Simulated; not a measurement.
# Ga4SeS: what a guessed cell relaxes into, part 2 of 3

The task: take a trial cell of Ga4SeS to zero force and stress.

DFT PBE, scalar-relativistic, plane waves, PAW.

### Step 3. Full relaxation

Contents of input.yaml:

```yaml
crystal:
  lattice:
    - [0.0, 4.03355889, 4.03355889]
    - [4.03355889, 0.0, 4.03355889]
    - [4.03355889, 4.03355889, 0.0]
  atoms:
    - { symbol: Ga, position: [0.873106, 0.37563133, 0.37563133] }
    - { symbol: Ga, position: [0.37563133, 0.37563133, 0.37563133] }
    - { symbol: Ga, position: [0.37563133, 0.873106, 0.37563133] }
    - { symbol: Ga, position: [0.37563133, 0.37563133, 0.873106] }
    - { symbol: Se, position: [0.0, 0.0, 0.0] }
    - { symbol: S, position: [0.75, 0.75, 0.75] }
basis:
  ecutwfc: 420
kpoints:
  mp_grid: { grid: [8, 8, 8] }
hamiltonian:
  xc: pbe
scf:
  occupations: { method: gaussian, width: 0.1 }
output:
  forces: true
  stress: true
  eigenvalues: true
  write_density: true
  write_potential: true
  elf: true
  volumetric_format: npy
relax:
  adjacent_minimum: "off"
  f_tol: 0.01
  max_steps: 80
  cell: { stress_tol: 0.05 }
```

Launch:

```console
$ dft run input.yaml --threads 1 --pin off --max-ram 2560MiB --backend cpu --events-out ev --progress --plain --runs-dir out
```

Output:

```text
Warning: RAYON_NUM_THREADS=1 ignored (pool sized by the plan → 1); use --threads N
Engine: dft, x86_64-unknown-linux-gnu
Pseudopotentials: kind: paw
Pseudopotential: Ga, paw, valence charge 13, recommended cutoff 420 eV (normal), Ga.paw
Pseudopotential: Se, paw, valence charge 16, recommended cutoff 420 eV (normal), Se.paw
Pseudopotential: S, paw, valence charge 6, recommended cutoff 420 eV (normal), S.paw
Functional definition: PBE
  parameter kappa = 0.804
  parameter beta = 0.06672455060314922
  exchange = pbe_x(kappa = kappa, mu = beta*pi^2/3)
  correlation = pbe_c(beta = beta)
Crystal: 6 atoms, lattice volume = 131.249 Å³
Basis set: ecut = 420 eV, 2637 PW (Γ), exchange–correlation on 80×80×80 points (8 copies of the dense FFT grid, shifted against one another)
Bands: 45, of which v1, the nominal top of the filled ones, is band 37 counted from 1 (36 counted from 0)
Symmetry: 24 space group operations
Space group: F-43m (ITA 216), of the structure as read, at distance tolerance 5.1e-5 Å
k-points: 29 of 512 (time reversal used)
Non-local potential: Ga, projectors of the file, l = 0: 2, l = 1: 2, l = 2: 3, l = 3: 1
Non-local potential: Se, projectors of the file, l = 0: 2, l = 1: 2, l = 2: 3, l = 3: 1
Non-local potential: S, projectors of the file, l = 0: 2, l = 1: 2, l = 2: 2
PAW form: soft (Blöchl's): semilocal exchange-correlation on the pseudo side does not see the compensation charge
PAW one-centre angular grid: Ga, 590 points (default); XC on 64 Gauss nodes
PAW one-centre angular grid: Se, 590 points (default); XC on 64 Gauss nodes
PAW one-centre angular grid: S, 110 points (default); XC on 64 Gauss nodes
Initial density: superposition of atomic densities (neutral atoms: chi_scale 0, normalization atom), corrected by the library's trained network
Initial wavefunctions: pseudopotential atomic-orbital guess
Functional: x = pbe(κ = 0.804, μ = 0.2195149727645171), c = pbe(β = 0.06672455060314922)
SCF iter   1: F=—  HF=-21502.112979 eV  |F-HF|=—  |Δ(HF+E_count)|=         —  Δρ=2.33e-3  dr2=1.63e-2  ethr=1.77e-3  ⟨swp⟩=6.3  Hψ=4768  notcnv=0  defer=2
preconditioner: auto → Kerker (q_TF=auto, 2.480 Å⁻¹)  [metal: Δε(μ)=0.043 eV  Ē_g=13.934 eV  σ=0.100 eV  W_gap=0.24  n_scr=26 (ndim 8)  ℏωp=25.9 eV  f_vac=0.000  D(μ)=3.66/eV (n_scr^D=26)]
SCF iter   2: F=—  HF=-21502.108849 eV  |F-HF|=—  |Δ(HF+E_count)|=   4.13e-3  Δρ=1.52e-3  dr2=7.50e-3  ethr=2.21e-5  ⟨swp⟩=2.0  Hψ=2114  notcnv=0  defer=3
SCF iter   3: F=—  HF=-21502.108269 eV  |F-HF|=—  |Δ(HF+E_count)|=   5.80e-4  Δρ=9.55e-4  dr2=1.12e-3  ethr=1.01e-5  ⟨swp⟩=2.0  Hψ=2101  notcnv=0  defer=3
SCF iter   4: F=—  HF=-21502.107133 eV  |F-HF|=—  |Δ(HF+E_count)|=   1.14e-3  Δρ=2.28e-4  dr2=5.30e-5  ethr=1.51e-6  ⟨swp⟩=2.0  Hψ=2096  notcnv=0  defer=3
SCF iter   5: F=—  HF=-21502.107104 eV  |F-HF|=—  |Δ(HF+E_count)|=   2.90e-5  Δρ=8.87e-5  dr2=1.37e-5  ethr=7.16e-8  ⟨swp⟩=2.0  Hψ=2285  notcnv=0  defer=3
SCF iter   6: F=—  HF=-21502.107101 eV  |F-HF|=—  |Δ(HF+E_count)|=   2.79e-6  Δρ=3.89e-5  dr2=1.84e-6  ethr=1.85e-8  ⟨swp⟩=2.0  Hψ=2302  notcnv=0  defer=3
SCF iter   7: F=—  HF=-21502.107100 eV  |F-HF|=—  |Δ(HF+E_count)|=   1.21e-6  Δρ=1.05e-5  dr2=1.06e-7  ethr=2.49e-9  ⟨swp⟩=2.0  Hψ=2304  notcnv=0  defer=3
SCF iter   8: F=-21502.107100 eV  HF=-21502.107100 eV  |F-HF|=7.93e-9  |Δ(HF+E_count)|=   3.65e-8  Δρ=3.16e-6  dr2=7.56e-9  ethr=1.35e-10  ⟨swp⟩=10.9  Hψ=8106  notcnv=0
SCF 1 converged in 8 iterations: F = -21502.107100 eV  dr2 = 7.56e-9
relax step   1: F+E_penalty+E_count = -21502.10710002 eV  Δ(F+E_penalty+E_count) = +0.000e0 eV  max|allowed force component| = 4.971e-2 eV/Å  Δτ_max = 0.0000 Å  P = -2.328 GPa  Ω = 131.249 Å³  (8 SCF iters, dr2 threshold 1.00e-7 eV, accepted)
Crystal: 6 atoms, lattice volume = 124.658 Å³
Basis set: ecut = 420 eV, 2421 PW (Γ), exchange–correlation on 80×80×80 points (8 copies of the dense FFT grid, shifted against one another)
Initial density: handed on by an earlier stage of this run
Initial wavefunctions: those handed on with the density
iter 1 solved again at ethr=1.17e-4 eV; its pass at ethr=3.10e-3 eV (dr2=8.67e-2 eV) is discarded
SCF iter   1: F=—  HF=-21502.181742 eV  |F-HF|=—  |Δ(HF+E_count)|=         —  Δρ=4.43e-3  dr2=8.69e-2  ethr=1.17e-4  ⟨swp⟩=1.1  Hψ=5957  notcnv=0
preconditioner: auto → Kerker (q_TF=auto, 2.501 Å⁻¹)  [metal: Δε(μ)=0.029 eV  Ē_g=14.103 eV  σ=0.100 eV  W_gap=0.16  n_scr=26 (ndim 8)  ℏωp=26.6 eV  f_vac=0.000  D(μ)=4.15/eV (n_scr^D=26)]
SCF iter   2: F=—  HF=-21502.172589 eV  |F-HF|=—  |Δ(HF+E_count)|=   9.15e-3  Δρ=2.66e-3  dr2=3.43e-2  ethr=1.17e-4  ⟨swp⟩=1.0  Hψ=1305  notcnv=0
SCF iter   3: F=—  HF=-21502.166632 eV  |F-HF|=—  |Δ(HF+E_count)|=   5.96e-3  Δρ=5.69e-4  dr2=9.34e-4  ethr=4.63e-5  ⟨swp⟩=1.4  Hψ=1321  notcnv=0
SCF iter   4: F=—  HF=-21502.166387 eV  |F-HF|=—  |Δ(HF+E_count)|=   2.45e-4  Δρ=3.06e-4  dr2=1.16e-4  ethr=1.26e-6  ⟨swp⟩=2.0  Hψ=2376  notcnv=0
SCF iter   5: F=—  HF=-21502.166389 eV  |F-HF|=—  |Δ(HF+E_count)|=   2.27e-6  Δρ=1.02e-4  dr2=1.80e-5  ethr=1.57e-7  ⟨swp⟩=2.3  Hψ=2392  notcnv=0
SCF iter   6: F=—  HF=-21502.166381 eV  |F-HF|=—  |Δ(HF+E_count)|=   8.64e-6  Δρ=5.43e-5  dr2=2.52e-6  ethr=2.43e-8  ⟨swp⟩=2.0  Hψ=2384  notcnv=0
SCF iter   7: F=-21502.166381 eV  HF=-21502.166381 eV  |F-HF|=3.69e-9  |Δ(HF+E_count)|=   6.54e-7  Δρ=1.08e-5  dr2=1.80e-7  ethr=8.11e-10  ⟨swp⟩=9.9  Hψ=10782  notcnv=0
SCF 2 converged in 7 iterations: F = -21502.166381 eV  dr2 = 1.80e-7
relax step   2: F+E_penalty+E_count = -21502.16638141 eV  Δ(F+E_penalty+E_count) = -5.928e-2 eV  max|allowed force component| = 2.997e-2 eV/Å  Δτ_max = 0.0109 Å  P = -0.345 GPa  Ω = 124.658 Å³  energy of the carried Pulay correction = +1.219e-3 eV  (7 SCF iters, dr2 threshold 6.00e-7 eV, accepted)
Crystal: 6 atoms, lattice volume = 123.477 Å³
iter 1 solved again at ethr=5.11e-6 eV; its pass at ethr=3.10e-3 eV (dr2=3.78e-3 eV) is discarded
SCF iter   1: F=—  HF=-21502.168562 eV  |F-HF|=—  |Δ(HF+E_count)|=         —  Δρ=1.00e-3  dr2=3.88e-3  ethr=5.11e-6  ⟨swp⟩=2.0  Hψ=5704  notcnv=0
preconditioner: auto → Kerker (q_TF=auto, 2.505 Å⁻¹)  [metal: Δε(μ)=0.016 eV  Ē_g=14.108 eV  σ=0.100 eV  W_gap=0.09  n_scr=26 (ndim 8)  ℏωp=26.7 eV  f_vac=0.000  D(μ)=3.68/eV (n_scr^D=26)]
SCF iter   2: F=—  HF=-21502.168099 eV  |F-HF|=—  |Δ(HF+E_count)|=   4.64e-4  Δρ=5.84e-4  dr2=1.53e-3  ethr=5.11e-6  ⟨swp⟩=1.0  Hψ=1305  notcnv=0
SCF iter   3: F=—  HF=-21502.167815 eV  |F-HF|=—  |Δ(HF+E_count)|=   2.84e-4  Δρ=1.30e-4  dr2=4.72e-5  ethr=2.06e-6  ⟨swp⟩=2.5  Hψ=1977  notcnv=0
SCF iter   4: F=—  HF=-21502.167805 eV  |F-HF|=—  |Δ(HF+E_count)|=   9.42e-6  Δρ=6.97e-5  dr2=5.67e-6  ethr=6.38e-8  ⟨swp⟩=2.0  Hψ=2330  notcnv=0
SCF iter   5: F=—  HF=-21502.167804 eV  |F-HF|=—  |Δ(HF+E_count)|=   1.79e-6  Δρ=2.15e-5  dr2=8.06e-7  ethr=7.66e-9  ⟨swp⟩=2.0  Hψ=1885  notcnv=0
SCF iter   6: F=-21502.167803 eV  HF=-21502.167803 eV  |F-HF|=4.95e-9  |Δ(HF+E_count)|=   1.86e-7  Δρ=1.27e-5  dr2=1.81e-7  ethr=4.02e-10  ⟨swp⟩=9.2  Hψ=10660  notcnv=0
SCF 3 converged in 6 iterations: F = -21502.167803 eV  dr2 = 1.81e-7
relax step   3: F+E_penalty+E_count = -21502.16780335 eV  Δ(F+E_penalty+E_count) = -1.422e-3 eV  max|allowed force component| = 2.151e-2 eV/Å  Δτ_max = 0.0064 Å  P = +0.078 GPa  Ω = 123.477 Å³  energy of the carried Pulay correction = +1.444e-3 eV  (6 SCF iters, dr2 threshold 2.98e-7 eV, accepted)
Crystal: 6 atoms, lattice volume = 123.688 Å³
iter 1 solved again at ethr=2.95e-7 eV; its pass at ethr=3.10e-3 eV (dr2=2.19e-4 eV) is discarded
SCF iter   1: F=—  HF=-21502.168052 eV  |F-HF|=—  |Δ(HF+E_count)|=         —  Δρ=2.72e-4  dr2=2.24e-4  ethr=2.95e-7  ⟨swp⟩=1.7  Hψ=4774  notcnv=0
preconditioner: auto → Kerker (q_TF=auto, 2.504 Å⁻¹)  [metal: Δε(μ)=0.035 eV  Ē_g=14.100 eV  σ=0.100 eV  W_gap=0.19  n_scr=26 (ndim 8)  ℏωp=26.7 eV  f_vac=0.000  D(μ)=3.55/eV (n_scr^D=26)]
SCF iter   2: F=—  HF=-21502.168018 eV  |F-HF|=—  |Δ(HF+E_count)|=   3.38e-5  Δρ=1.53e-4  dr2=8.59e-5  ethr=2.95e-7  ⟨swp⟩=1.0  Hψ=1305  notcnv=0
SCF iter   3: F=—  HF=-21502.168008 eV  |F-HF|=—  |Δ(HF+E_count)|=   1.01e-5  Δρ=3.89e-5  dr2=2.45e-6  ethr=1.16e-7  ⟨swp⟩=3.0  Hψ=2292  notcnv=0
SCF iter   4: F=—  HF=-21502.168008 eV  |F-HF|=—  |Δ(HF+E_count)|=   2.42e-7  Δρ=2.03e-5  dr2=4.59e-7  ethr=3.30e-9  ⟨swp⟩=2.0  Hψ=2110  notcnv=0
SCF iter   5: F=—  HF=-21502.168007 eV  |F-HF|=—  |Δ(HF+E_count)|=   2.19e-7  Δρ=6.74e-6  dr2=8.53e-8  ethr=6.20e-10  ⟨swp⟩=2.0  Hψ=1885  notcnv=0
SCF iter   6: F=-21502.168007 eV  HF=-21502.168007 eV  |F-HF|=6.40e-9  |Δ(HF+E_count)|=   2.03e-8  Δρ=2.06e-6  dr2=8.98e-9  ethr=3.91e-11  ⟨swp⟩=7.0  Hψ=7626  notcnv=0
SCF 4 converged in 6 iterations: F = -21502.168007 eV  dr2 = 8.98e-9
relax step   4: F+E_penalty+E_count = -21502.16800742 eV  Δ(F+E_penalty+E_count) = -2.041e-4 eV  max|allowed force component| = 2.267e-4 eV/Å  Δτ_max = 0.0026 Å  P = +0.001 GPa  Ω = 123.688 Å³  energy of the carried Pulay correction = +1.404e-3 eV  (6 SCF iters, dr2 threshold 2.89e-8 eV, accepted)
Initial wavefunctions: pseudopotential atomic-orbital guess (no wavefunctions were taken with the density)
iter 1 solved again at ethr=4.96e-8 eV; its pass at ethr=3.10e-3 eV (dr2=3.67e-5 eV) is discarded
SCF iter   1: F=—  HF=-21502.166488 eV  |F-HF|=—  |Δ(HF+E_count)|=         —  Δρ=5.98e-5  dr2=1.62e-6  ethr=4.96e-8  ⟨swp⟩=3.0  Hψ=8037  notcnv=0
preconditioner: auto → Kerker (q_TF=auto, 2.504 Å⁻¹)  [metal: Δε(μ)=0.032 eV  Ē_g=14.101 eV  σ=0.100 eV  W_gap=0.17  n_scr=26 (ndim 8)  ℏωp=26.7 eV  f_vac=0.000  D(μ)=3.57/eV (n_scr^D=26)]
SCF iter   2: F=—  HF=-21502.166496 eV  |F-HF|=—  |Δ(HF+E_count)|=   7.85e-6  Δρ=6.76e-5  dr2=2.77e-6  ethr=2.19e-9  ⟨swp⟩=2.0  Hψ=2303  notcnv=0
SCF iter   3: F=—  HF=-21502.166496 eV  |F-HF|=—  |Δ(HF+E_count)|=   1.47e-7  Δρ=2.01e-5  dr2=2.76e-7  ethr=2.19e-9  ⟨swp⟩=2.0  Hψ=2167  notcnv=0
SCF iter   4: F=—  HF=-21502.166495 eV  |F-HF|=—  |Δ(HF+E_count)|=   2.72e-7  Δρ=3.25e-6  dr2=1.92e-8  ethr=3.73e-10  ⟨swp⟩=2.0  Hψ=2159  notcnv=0
SCF iter   5: F=—  HF=-21502.166495 eV  |F-HF|=—  |Δ(HF+E_count)|=   1.96e-8  Δρ=1.33e-6  dr2=2.40e-9  ethr=2.59e-11  ⟨swp⟩=2.0  Hψ=2383  notcnv=0
SCF iter   6: F=—  HF=-21502.166495 eV  |F-HF|=—  |Δ(HF+E_count)|=  5.86e-10  Δρ=4.57e-7  dr2=3.51e-10  ethr=3.25e-12  ⟨swp⟩=2.0  Hψ=2383  notcnv=0
SCF iter   7: F=-21502.166495 eV  HF=-21502.166495 eV  |F-HF|=7.28e-12  |Δ(HF+E_count)|=  6.18e-11  Δρ=1.09e-7  dr2=1.97e-11  ethr=1.00e-12  ⟨swp⟩=4.5  Hψ=6178  notcnv=0
SCF 5 converged in 7 iterations: F = -21502.166495 eV  dr2 = 1.97e-11
relax step   5: F+E_penalty+E_count = -21502.16649542 eV  Δ(F+E_penalty+E_count) = +1.512e-3 eV  max|allowed force component| = 2.186e-4 eV/Å  Δτ_max = 0.0000 Å  P = +0.004 GPa  Ω = 123.688 Å³  stress off target by 3.93e-3 GPa  SCF on the basis re-selected at this cell (its energy is not comparable with the rows above)  (7 SCF iters)
basis re-selected at this cell: Δ(F+E_penalty+E_count) = +1.512e-3 eV, ΔP = +0.003 GPa vs the last step (what re-selecting the basis moved, of the pressure what is left beyond the Pulay correction that the steps carried, after the strain that the cell walked since its last selection, with what the two solves' SCF thresholds leave and, on support functions, any second-order correction that the steps lacked; it is no measure of the basis error at this ecutwfc). This SCF's stress stands 3.93e-3 GPa from its target on what of the cell is left free (relax.cell.stress_tol is 5.00e-2 GPa) and its largest allowed force component is 2.19e-4 eV/Å (relax.f_tol is 1.00e-2 eV/Å): within both
SCF converged after 7 iterations
Free energy (F): -21502.166495 eV
Harris-Foulkes:  -21502.166495 eV  (|F-HF|=7.28e-12)
Internal energy: -21502.148654 eV  (E = F + TS)
E sigma→0 (E₀):  -21502.157575 eV
Entropy (-TS):   -0.017841 eV (-2.974 meV/atom)
Fermi energy:    7.989537 eV
--- Per-component energies (eV) ---
  E_band       = -578.459724
  E_kinetic    = 676.618922
  E_local      = -10200.839801  (includes V_loc(G=0)·N_el)
  E_nonlocal   = 1119.724928
  E_hartree    = 4820.560370
  E_xc         = -476.942183
  E_vxc        = -414.976506  (∫ρ·V_xc dr)
  E_paw        = -10448.521534  (= ΣΔE_a)
  E_vpaw       = -1400.107291  (= ΣTr[D̂ρ^β])
  E_aug_tail   = -0.000950  (compensation charges beyond the density's cutoff)
  E_ewald      = -6992.748406
  E_smearing   = -0.017841  (= −TS)
  E_closure    = -0.000000  (closes the sum)
  Σ components = -21502.166495   (vs F -21502.166495, Δ=0.00e0)
--- Forces (eV/Å), atoms counted from 1 ---
  atom   1  Ga    -0.00021856     0.00021856     0.00021856
  atom   2  Ga    -0.00021856    -0.00021856    -0.00021856
  atom   3  Ga     0.00021856    -0.00021856     0.00021856
  atom   4  Ga     0.00021856     0.00021856    -0.00021856
  atom   5  Se     0.00000000     0.00000000     0.00000000
  atom   6  S     -0.00000000    -0.00000000    -0.00000000
  max |Σ_I F_I| component: 1.93e-16 eV/Å
--- Stress (GPa, compression-positive) ---
        0.003931       0.000000      -0.000000
        0.000000       0.003931       0.000000
       -0.000000       0.000000       0.003931
  P = ⅓ Tr σ = 0.0039 GPa (0.039 kbar)
--- Band table (eV; the first three rows and the last of 29) ---
  k-point 0: bands = ["-39.2138", "-39.2138", "-39.2133", "-39.2133", "-39.2133", "-7.0314", "-6.8788", "-6.8788", "-6.8788", "-6.8551", "-6.8551", "-6.7200", "-6.7200", "-6.7200", "-6.5933", "-6.5933", "-6.5933", "-6.5789", "-6.5789", "-6.5409", "-6.5409", "-6.5409", "-6.4425", "-6.4425", "-6.4425", "-4.8148", "-2.8956", "0.0905", "4.4673", "4.8555", "4.8555", "4.8555", "5.0841", "5.0841", "5.0841", "6.2393", "6.2393", "6.2393", "8.6331", "8.6331", "10.7838", "10.7838", "10.7838", "16.0414", "17.2319"]
  k-point 1: bands = ["-39.2138", "-39.2138", "-39.2133", "-39.2133", "-39.2133", "-7.0185", "-6.8756", "-6.8708", "-6.8708", "-6.8472", "-6.8472", "-6.7212", "-6.7157", "-6.7157", "-6.5968", "-6.5968", "-6.5934", "-6.5813", "-6.5813", "-6.5556", "-6.5418", "-6.5418", "-6.4571", "-6.4571", "-6.4425", "-4.7534", "-2.9329", "0.0225", "3.5475", "4.5136", "4.5136", "4.6730", "5.6027", "5.6027", "5.9050", "5.9050", "6.2474", "6.8171", "9.1373", "9.1373", "10.2689", "10.7303", "10.7303", "16.1691", "16.1691"]
  k-point 2: bands = ["-39.2138", "-39.2138", "-39.2133", "-39.2133", "-39.2133", "-6.9861", "-6.8638", "-6.8612", "-6.8612", "-6.8126", "-6.8126", "-6.7243", "-6.7030", "-6.7030", "-6.6105", "-6.6105", "-6.5968", "-6.5936", "-6.5850", "-6.5850", "-6.5464", "-6.5464", "-6.4951", "-6.4951", "-6.4425", "-4.5845", "-3.0388", "-0.1681", "2.6347", "4.2708", "4.2708", "4.8192", "5.3024", "5.3024", "6.3712", "6.3712", "7.2776", "8.1336", "9.4696", "10.1336", "10.1336", "10.5890", "10.5890", "14.8226", "14.8226"]
  k-point 28: bands = ["-39.2138", "-39.2138", "-39.2133", "-39.2133", "-39.2132", "-6.8294", "-6.8292", "-6.8280", "-6.8258", "-6.7231", "-6.7230", "-6.7212", "-6.7180", "-6.6648", "-6.6643", "-6.6527", "-6.6500", "-6.6293", "-6.6276", "-6.5936", "-6.5933", "-6.5528", "-6.5517", "-6.5378", "-6.5375", "-4.0133", "-3.3973", "0.1457", "0.1823", "3.5377", "3.6862", "5.1321", "5.2194", "7.6350", "7.7915", "7.7995", "7.9586", "9.5883", "9.6045", "9.7731", "9.9049", "12.2017", "12.3576", "12.9876", "13.1684"]
--- Relaxed structure (4 steps of the walk, 4 accepted, 1 SCFs on fresh bases) ---
  F+E_penalty+E_count = -21502.16649542 eV   max|allowed force component| = 2.186e-4 eV/Å   (the final SCF, on the basis selected at the relaxed cell)
  cell:  # Å, volume = 123.6876 Å³
    - [1.0769700688446444e-33, 3.95456539282524, 3.95456539282524]
    - [3.95456539282524, 5.509659574910559e-33, 3.95456539282524]
    - [3.95456539282524, 3.95456539282524, 4.9427990587033344e-33]
  atoms:
    - { symbol: Ga, position: [0.8746218816312847, 0.3751260394562384, 0.37512603945623846] }
    - { symbol: Ga, position: [0.3751260394562384, 0.3751260394562384, 0.3751260394562384] }
    - { symbol: Ga, position: [0.3751260394562384, 0.8746218816312847, 0.37512603945623846] }
    - { symbol: Ga, position: [0.3751260394562384, 0.3751260394562384, 0.8746218816312847] }
    - { symbol: Se, position: [2.5438131195121545e-17, 2.543813119512154e-17, 2.5357492567890367e-17] }
    - { symbol: S, position: [0.7499999999999999, 0.7499999999999999, 0.7499999999999999] }
```

Run time: 26 s. Hardware: 1 thread of AMD EPYC 9R45 (Zen 5), shared host; peak memory 0.52 GiB.

The steps of the relaxation:

| step | E - E(step 1) (eV/cell) | largest force component (eV/Å) | pressure (GPa) | volume (Å³) |
| --- | --- | --- | --- | --- |
| 1 | 0.0000 | 0.0497 | -2.33 | 131.25 |
| 2 | -0.0593 | 0.0300 | -0.35 | 124.66 |
| 3 | -0.0607 | 0.0215 | 0.08 | 123.48 |
| 4 | -0.0609 | 0.0002 | 0.00 | 123.69 |
| 5 | -0.0594 | 0.0002 | 0.00 | 123.69 |

Step 1 is the start. Step 5 repeats the geometry before it on a plane-wave basis chosen anew for that cell, so its energy need not be comparable with the rows above.

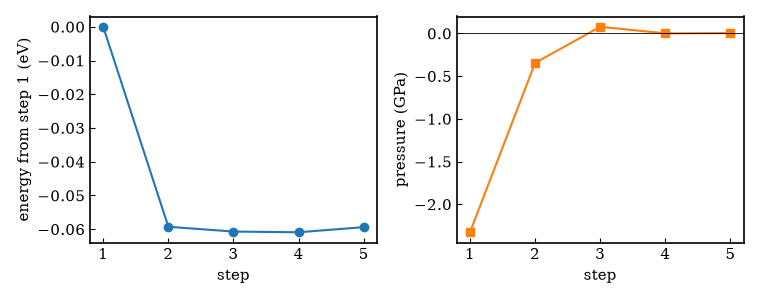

Energy and pressure along the relaxation.

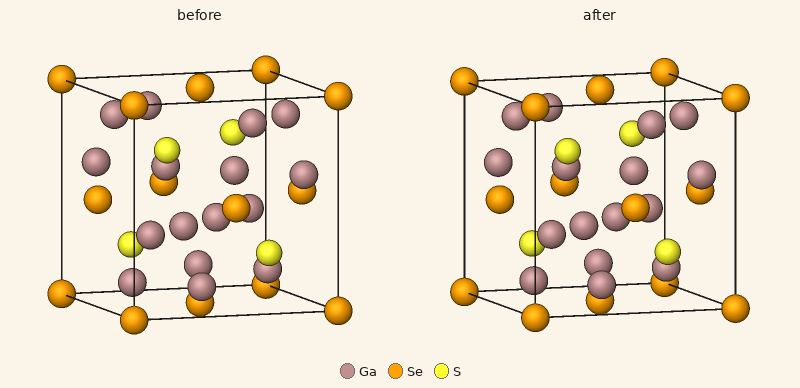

Before and after, at one scale.

Lengths and angles in the start's conventional setting:

|  | before | after | change |
| --- | --- | --- | --- |
| a (Å) | 8.067 | 7.909 | -2.0 % |
| b (Å) | 8.067 | 7.909 | -2.0 % |
| c (Å) | 8.067 | 7.909 | -2.0 % |
| volume (Å³/atom) | 21.87 | 20.61 | -5.8 % |
| shortest distance (Å) | 2.838 | 2.793 | -1.6 % |
| space group (0.01 Å) | F-43m | F-43m | same |

The run keeps the 24 symmetry operations of the start, so it could not have lowered the symmetry.

The maps below are laid out on this run's own conventional cell (a, b, c = 7.909, 7.909, 7.909 Å).

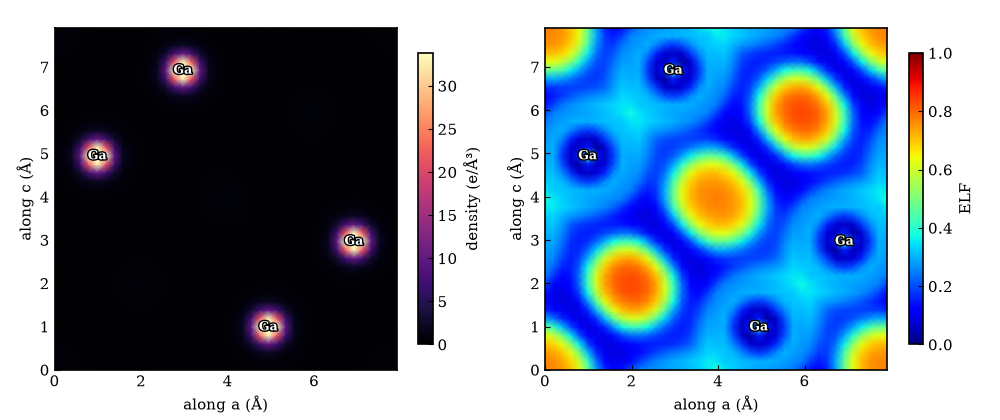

Density (left) and ELF (right) in a lattice plane of the grid's cell (edges 7.91 and 7.91 Å, at 0.125 of the third edge), which holds Ga. Only atoms in the plane are labelled; the density scale stops at 33.82 e/Å³. Both are smooth fields of the valence electrons: close to the nuclei they are not physical.

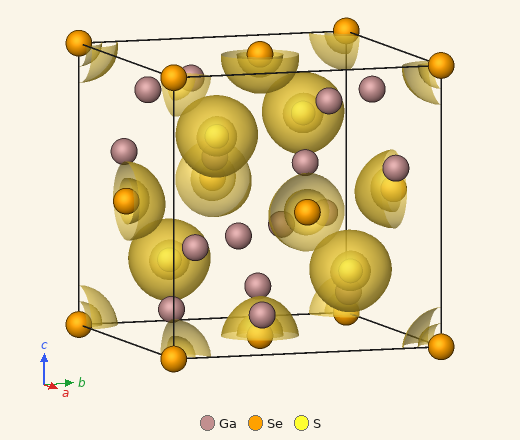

Surface of ELF = 0.74, drawn in one cell.

Outside the cores ELF peaks at 0.87 in the shell around S, 0.8 Å from S; 0.80 in the shell around Se, 0.8 Å from Se.

(Continued in part 3 of 3.)
